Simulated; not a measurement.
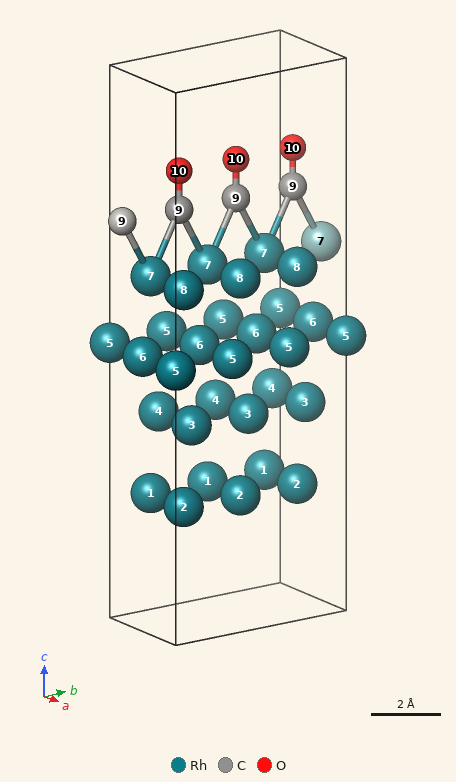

Figure 1. The starting structure (ball-and-stick view of the 1 × 3 repeat of the cell, with the vacuum cut short, seen slightly off an axis; neighbours outside the cell are drawn fainter; atoms are numbered from 1 in the order of the input). An atom can appear more than once, as a periodic image.

## Geometry relaxation of Rh$_{8}$CO (part 1 of 3)

Rh$_{8}$CO (slab, 10 atoms in the cell), computed with DFT LDA, scalar-relativistic, plane waves, PAW, no spin polarisation.

The structure derives from an entry of the Crystallography Open Database. The input holds or restrains some coordinates. Forces given for the steps count only the free coordinates. Figures and captions count atoms from 1; the log counts them from 0 in places.

**Input file**
```yaml
crystal:
  lattice:
    - [5.3085184768, 0.0, 0.0]
    - [-1.3271296192, 2.2986559287, 0.0]
    - [0.0, 0.0, 26.6515807791]
  atoms:
    - { symbol: Rh, position: [0.3333333333, 0.3333333333, 0.3189304256] }
    - { symbol: Rh, position: [0.8333333333, 0.3333333333, 0.3189304256] }
    - { symbol: Rh, position: [0.6666666667, 0.6666666667, 0.4002461873] }
    - { symbol: Rh, position: [0.1666666667, 0.6666666667, 0.4002461873] }
    - { symbol: Rh, position: [-1.22e-08, -1.22e-08, 0.4800688037] }
    - { symbol: Rh, position: [0.4999999878, -1.22e-08, 0.4800688037] }
    - { symbol: Rh, position: [0.3333333168, 0.3333333168, 0.5600923087] }
    - { symbol: Rh, position: [0.8333333168, 0.3333333168, 0.5600923087] }
    - { symbol: C, position: [0.3333333168, 0.8333333168, 0.6276305165] }
    - { symbol: O, position: [0.3333333168, 0.8333333168, 0.670779927] }
basis:
  ecutwfc: 420
kpoints:
  mp_grid: { grid: [6, 12, 1] }
hamiltonian:
  xc: lda
scf:
  occupations: { method: gaussian, width: 0.1 }
output:
  forces: true
  eigenvalues: true
  write_density: true
  write_potential: true
  elf: true
  volumetric_format: npy
relax:
  adjacent_minimum: "off"
  f_tol: 0.03
  max_steps: 70
  constraints: [{ sites: [0, 1, 2, 3] }]
efield:
  axis: 3
  dipole_correction: true
```

Launched with:
```bash
dft run input.yaml --threads 2 --pin off --max-ram 5120MiB --backend cpu --events-out ev --progress --plain --runs-dir out
```

**The program's output**
```
Engine: dft, x86_64-unknown-linux-gnu
Pseudopotentials: kind: paw
Pseudopotential: Rh, paw, valence charge 17, recommended cutoff 420 eV (normal), Rh.paw
Pseudopotential: C, paw, valence charge 4, recommended cutoff 420 eV (normal), C.paw
Pseudopotential: O, paw, valence charge 6, recommended cutoff 420 eV (normal), O.paw
Functional definition: SPW92
  exchange = slater_x
  correlation = pw_c
Crystal: 10 atoms, lattice volume = 325.215 Å³
Basis set: ecut = 420 eV, 6399 PW (Γ)
Bands: 88, of which v1, the nominal top of the filled ones, is band 73 counted from 1 (72 counted from 0)
Symmetry: 2 space group operations
Space group: Pm (ITA 6), of the structure as read, at distance tolerance 6.9e-5 Å
k-points: 25 of 72 (time reversal used)
Non-local potential: Rh, projectors of the file, l = 0: 3, l = 1: 2, l = 2: 2, l = 3: 1
Non-local potential: C, projectors of the file, l = 0: 2, l = 1: 2, l = 2: 1
Non-local potential: O, projectors of the file, l = 0: 2, l = 1: 2, l = 2: 1
PAW form: soft (Blöchl's): semilocal exchange-correlation on the pseudo side does not see the compensation charge
PAW frozen core: Rh, regenerated for the run's functional, and the local potential with it (the file was generated under x = pbe(κ = 0.804, μ = 0.2195149727645171), c = pbe(β = 0.06672455060314922))
PAW frozen core: C, regenerated for the run's functional, and the local potential with it (the file was generated under x = pbe(κ = 0.804, μ = 0.2195149727645171), c = pbe(β = 0.06672455060314922))
PAW frozen core: O, regenerated for the run's functional, and the local potential with it (the file was generated under x = pbe(κ = 0.804, μ = 0.2195149727645171), c = pbe(β = 0.06672455060314922))
PAW one-centre angular grid: Rh, 590 points (default); XC on 64 Gauss nodes
PAW one-centre angular grid: C, 110 points (default); XC on 64 Gauss nodes
PAW one-centre angular grid: O, 110 points (default); XC on 64 Gauss nodes
Initial density: superposition of atomic densities (neutral atoms: chi_scale 0, normalization atom), corrected by the library's trained network
Initial wavefunctions: pseudopotential atomic-orbital guess
Functional: x = slater, c = lda
SCF iter   1: F=—  HF=-51022.830884 eV  |F-HF|=—  |Δ(HF+E_count)|=         —  Δρ=1.82e-2  dr2=1.40e1  ethr=1.77e-3  p=-0.016 e·Å  D=-8.86e-3 V/Å  ΔV_dip=0.24 eV  dr2_dipole=5.11e0  V_vac-E_F(+/−)=5.61/5.38 eV  ⟨swp⟩=8.0  Hψ=9734  notcnv=0  defer=25
efield: sawtooth ramp at fractional position 0.9449 (placed from the atoms, in the widest stretch of the axis that holds none; the zero of the levels goes with the place), width 0.1000; the density the first Hamiltonian is built on has a dipole p = -0.016 e·Å; the dipole correction subtracts the counter field D = -8.86e-3 V/Å, which shifts the + side's vacuum level by +0.24 eV against the − side's; the planar-averaged density in the ramp window peaks in size at 2.7e-5 e/Å³
preconditioner: auto → LDOS  [metal: Δε(μ)=0.022 eV  Ē_g=6.716 eV  σ=0.100 eV  W_gap=0.12  n_scr=60 (ndim 8)  ℏωp=18.6 eV  f_vac=0.577  D(μ)=10.83/eV (n_scr^D=64)  β→1.0]
SCF iter   2: F=—  HF=-51022.693060 eV  |F-HF|=—  |Δ(HF+E_count)|=   1.38e-1  Δρ=9.05e-3  dr2=6.69e-1  ethr=1.77e-3  p=-0.051 e·Å  D=-2.85e-2 V/Å  ΔV_dip=0.76 eV  dr2_dipole=1.47e-1  V_vac-E_F(+/−)=6.30/5.54 eV  ⟨swp⟩=2.0  Hψ=2751  notcnv=0  defer=143
SCF iter   3: F=—  HF=-51022.662015 eV  |F-HF|=—  |Δ(HF+E_count)|=   3.10e-2  Δρ=3.13e-3  dr2=9.78e-2  ethr=4.58e-4  p=-0.043 e·Å  D=-2.38e-2 V/Å  ΔV_dip=0.63 eV  dr2_dipole=3.21e-2  V_vac-E_F(+/−)=6.17/5.54 eV  ⟨swp⟩=2.1  Hψ=3112  notcnv=0  defer=146
SCF iter   4: F=—  HF=-51022.656718 eV  |F-HF|=—  |Δ(HF+E_count)|=   5.30e-3  Δρ=7.07e-4  dr2=1.29e-2  ethr=6.70e-5  p=-0.046 e·Å  D=-2.59e-2 V/Å  ΔV_dip=0.69 eV  dr2_dipole=3.28e-3  V_vac-E_F(+/−)=6.22/5.53 eV  ⟨swp⟩=2.0  Hψ=2877  notcnv=0  defer=146
SCF iter   5: F=—  HF=-51022.656859 eV  |F-HF|=—  |Δ(HF+E_count)|=   1.41e-4  Δρ=2.83e-4  dr2=1.11e-3  ethr=8.83e-6  p=-0.047 e·Å  D=-2.59e-2 V/Å  ΔV_dip=0.69 eV  dr2_dipole=3.90e-5  V_vac-E_F(+/−)=6.23/5.54 eV  ⟨swp⟩=2.0  Hψ=2781  notcnv=0  defer=128
SCF iter   6: F=—  HF=-51022.656898 eV  |F-HF|=—  |Δ(HF+E_count)|=   3.82e-5  Δρ=1.03e-4  dr2=6.57e-5  ethr=7.64e-7  p=-0.047 e·Å  D=-2.60e-2 V/Å  ΔV_dip=0.69 eV  dr2_dipole=2.58e-8  V_vac-E_F(+/−)=6.24/5.54 eV  ⟨swp⟩=2.0  Hψ=2959  notcnv=0  defer=113
SCF iter   7: F=-51022.656919 eV  HF=-51022.656918 eV  |F-HF|=6.51e-7  |Δ(HF+E_count)|=   2.05e-5  Δρ=3.06e-5  dr2=7.79e-6  ethr=1.54e-8  p=-0.047 e·Å  D=-2.60e-2 V/Å  ΔV_dip=0.69 eV  dr2_dipole=7.23e-7  V_vac-E_F(+/−)=6.24/5.54 eV  ⟨swp⟩=25.0  Hψ=23441  notcnv=0
SCF 1 converged in 7 iterations: F = -51022.656919 eV  dr2 = 7.79e-6
  Residual-converged pass: ⟨swp⟩=1.0  Hψ=2300  notcnv=0  max |occ|·‖R‖ = 7.0e-9 eV (tolerance 1.0e-8 eV)  dr2=7.79e-6  dr2_onsite=1.84e-7  max |Δocc| = 1.6e-10
  greatest PAW one-centre occupation: 1.000 electrons in one spin orbital (limit 2), on the Rh atom at site 5 (counted from 0), in its partial waves of l = 0
relax step   1: F+E_penalty+E_count = -51022.65691881 eV  Δ(F+E_penalty+E_count) = +0.000e0 eV  max|allowed force component| = 3.507e0 eV/Å  Δτ_max = 0.0000 Å  (7 SCF iters, dr2 threshold 2.25e-5 eV, accepted)
Initial density: handed on by an earlier stage of this run
Initial wavefunctions: those handed on with the density
iter 1 solved again at ethr=1.11e-3 eV; its pass at ethr=3.10e-3 eV (dr2=1.62e0 eV) is discarded
SCF iter   1: F=—  HF=-51023.378393 eV  |F-HF|=—  |Δ(HF+E_count)|=         —  Δρ=1.58e-2  dr2=1.64e0  ethr=1.11e-3  p=-0.047 e·Å  D=-2.60e-2 V/Å  ΔV_dip=0.69 eV  dr2_dipole=6.24e-1  V_vac-E_F(+/−)=6.25/5.56 eV  ⟨swp⟩=1.1  Hψ=8505  notcnv=0  defer=128
efield: sawtooth ramp at fractional position 0.9449 (handed on by an earlier solve), width 0.1000; the density the first Hamiltonian is built on has a dipole p = -0.047 e·Å; the dipole correction subtracts the counter field D = -2.60e-2 V/Å, which shifts the + side's vacuum level by +0.69 eV against the − side's; the planar-averaged density in the ramp window peaks in size at 9.9e-7 e/Å³
preconditioner: auto → LDOS  [metal: Δε(μ)=0.031 eV  Ē_g=6.804 eV  σ=0.100 eV  W_gap=0.17  n_scr=60 (ndim 8)  ℏωp=18.6 eV  f_vac=0.579  D(μ)=11.07/eV (n_scr^D=68)  β→1.0]
SCF iter   2: F=—  HF=-51023.311544 eV  |F-HF|=—  |Δ(HF+E_count)|=   6.68e-2  Δρ=8.80e-3  dr2=3.36e-1  ethr=1.11e-3  p=-0.083 e·Å  D=-4.63e-2 V/Å  ΔV_dip=1.23 eV  dr2_dipole=2.76e-3  V_vac-E_F(+/−)=6.76/5.53 eV  ⟨swp⟩=3.0  Hψ=3650  notcnv=0  defer=129
SCF iter   3: F=—  HF=-51023.259009 eV  |F-HF|=—  |Δ(HF+E_count)|=   5.25e-2  Δρ=3.61e-3  dr2=6.88e-2  ethr=2.30e-4  p=-0.084 e·Å  D=-4.66e-2 V/Å  ΔV_dip=1.24 eV  dr2_dipole=1.72e-3  V_vac-E_F(+/−)=6.77/5.53 eV  ⟨swp⟩=2.2  Hψ=3807  notcnv=0  defer=148
SCF iter   4: F=—  HF=-51023.247029 eV  |F-HF|=—  |Δ(HF+E_count)|=   1.20e-2  Δρ=5.91e-4  dr2=3.82e-3  ethr=4.72e-5  p=-0.086 e·Å  D=-4.77e-2 V/Å  ΔV_dip=1.27 eV  dr2_dipole=5.25e-4  V_vac-E_F(+/−)=6.80/5.53 eV  ⟨swp⟩=2.8  Hψ=3266  notcnv=0  defer=148
SCF iter   5: F=—  HF=-51023.246706 eV  |F-HF|=—  |Δ(HF+E_count)|=   3.23e-4  Δρ=2.69e-4  dr2=5.20e-4  ethr=2.62e-6  p=-0.086 e·Å  D=-4.80e-2 V/Å  ΔV_dip=1.28 eV  dr2_dipole=3.73e-5  V_vac-E_F(+/−)=6.81/5.53 eV  ⟨swp⟩=3.1  Hψ=3682  notcnv=0  defer=148
SCF iter   6: F=—  HF=-51023.246740 eV  |F-HF|=—  |Δ(HF+E_count)|=   3.43e-5  Δρ=1.10e-4  dr2=9.10e-5  ethr=6.85e-8  p=-0.087 e·Å  D=-4.83e-2 V/Å  ΔV_dip=1.29 eV  dr2_dipole=2.71e-6  V_vac-E_F(+/−)=6.82/5.53 eV  ⟨swp⟩=24.4  Hψ=25961  notcnv=0
SCF iter   7: F=-51023.246790 eV  HF=-51023.246787 eV  |F-HF|=3.05e-6  |Δ(HF+E_count)|=   4.64e-5  Δρ=3.74e-5  dr2=7.95e-6  ethr=6.23e-8  p=-0.087 e·Å  D=-4.84e-2 V/Å  ΔV_dip=1.29 eV  dr2_dipole=7.59e-7  V_vac-E_F(+/−)=6.82/5.53 eV  ⟨swp⟩=18.1  Hψ=24150  notcnv=0
SCF 2 converged in 7 iterations: F = -51023.246790 eV  dr2 = 7.95e-6
  greatest PAW one-centre occupation: 1.000 electrons in one spin orbital (limit 2), on the Rh atom at site 6 (counted from 0), in its partial waves of l = 0
relax step   2: F+E_penalty+E_count = -51023.24678986 eV  Δ(F+E_penalty+E_count) = -5.899e-1 eV  max|allowed force component| = 1.483e0 eV/Å  Δτ_max = 0.1539 Å  (7 SCF iters, dr2 threshold 1.00e-4 eV, accepted)
iter 1 solved again at ethr=2.83e-4 eV; its pass at ethr=3.10e-3 eV (dr2=4.13e-1 eV) is discarded
SCF iter   1: F=—  HF=-51023.348524 eV  |F-HF|=—  |Δ(HF+E_count)|=         —  Δρ=1.21e-2  dr2=4.16e-1  ethr=2.83e-4  p=-0.087 e·Å  D=-4.84e-2 V/Å  ΔV_dip=1.29 eV  dr2_dipole=1.88e-2  V_vac-E_F(+/−)=6.82/5.53 eV  ⟨swp⟩=1.0  Hψ=8451  notcnv=0  defer=132
efield: sawtooth ramp at fractional position 0.9449 (handed on by an earlier solve), width 0.1000; the density the first Hamiltonian is built on has a dipole p = -0.087 e·Å; the dipole correction subtracts the counter field D = -4.84e-2 V/Å, which shifts the + side's vacuum level by +1.29 eV against the − side's; the planar-averaged density in the ramp window peaks in size at 3.5e-6 e/Å³
preconditioner: auto → LDOS  [metal: Δε(μ)=0.012 eV  Ē_g=6.816 eV  σ=0.100 eV  W_gap=0.07  n_scr=60 (ndim 8)  ℏωp=18.6 eV  f_vac=0.580  D(μ)=11.03/eV (n_scr^D=68)  β→1.0]
SCF iter   2: F=—  HF=-51023.289923 eV  |F-HF|=—  |Δ(HF+E_count)|=   5.86e-2  Δρ=7.04e-3  dr2=1.92e-1  ethr=2.83e-4  p=-0.123 e·Å  D=-6.86e-2 V/Å  ΔV_dip=1.83 eV  dr2_dipole=2.30e-3  V_vac-E_F(+/−)=7.34/5.51 eV  ⟨swp⟩=3.0  Hψ=4259  notcnv=0  defer=132
SCF iter   3: F=—  HF=-51023.251144 eV  |F-HF|=—  |Δ(HF+E_count)|=   3.88e-2  Δρ=1.34e-3  dr2=1.00e-2  ethr=1.31e-4  p=-0.113 e·Å  D=-6.29e-2 V/Å  ΔV_dip=1.68 eV  dr2_dipole=4.97e-4  V_vac-E_F(+/−)=7.19/5.51 eV  ⟨swp⟩=2.0  Hψ=3776  notcnv=0  defer=140
SCF iter   4: F=—  HF=-51023.250277 eV  |F-HF|=—  |Δ(HF+E_count)|=   8.67e-4  Δρ=4.75e-4  dr2=1.34e-3  ethr=6.86e-6  p=-0.115 e·Å  D=-6.42e-2 V/Å  ΔV_dip=1.71 eV  dr2_dipole=2.95e-6  V_vac-E_F(+/−)=7.22/5.51 eV  ⟨swp⟩=3.1  Hψ=4010  notcnv=0  defer=140
SCF iter   5: F=—  HF=-51023.250143 eV  |F-HF|=—  |Δ(HF+E_count)|=   1.34e-4  Δρ=1.91e-4  dr2=1.77e-4  ethr=9.21e-7  p=-0.116 e·Å  D=-6.44e-2 V/Å  ΔV_dip=1.72 eV  dr2_dipole=3.03e-7  V_vac-E_F(+/−)=7.23/5.51 eV  ⟨swp⟩=2.0  Hψ=3030  notcnv=0  defer=140
SCF iter   6: F=-51023.250166 eV  HF=-51023.250163 eV  |F-HF|=3.18e-6  |Δ(HF+E_count)|=   2.00e-5  Δρ=8.82e-5  dr2=3.88e-5  ethr=6.85e-8  p=-0.116 e·Å  D=-6.45e-2 V/Å  ΔV_dip=1.72 eV  dr2_dipole=1.27e-6  V_vac-E_F(+/−)=7.23/5.51 eV  ⟨swp⟩=23.5  Hψ=25565  notcnv=0
SCF 3 converged in 6 iterations: F = -51023.250166 eV  dr2 = 3.88e-5
relax step   3: F+E_penalty+E_count = -51023.25016631 eV  Δ(F+E_penalty+E_count) = -3.376e-3 eV  max|allowed force component| = 1.827e0 eV/Å  Δτ_max = 0.1938 Å  (6 SCF iters, dr2 threshold 1.00e-4 eV, accepted)
```

Run time: the LDA relaxation behind this (10 atoms in its input) took 2.7 min on 2 threads of Intel Xeon Platinum 8488C (Sapphire Rapids), with a peak memory of 0.97 GiB. The host was shared, and the program was a development build.
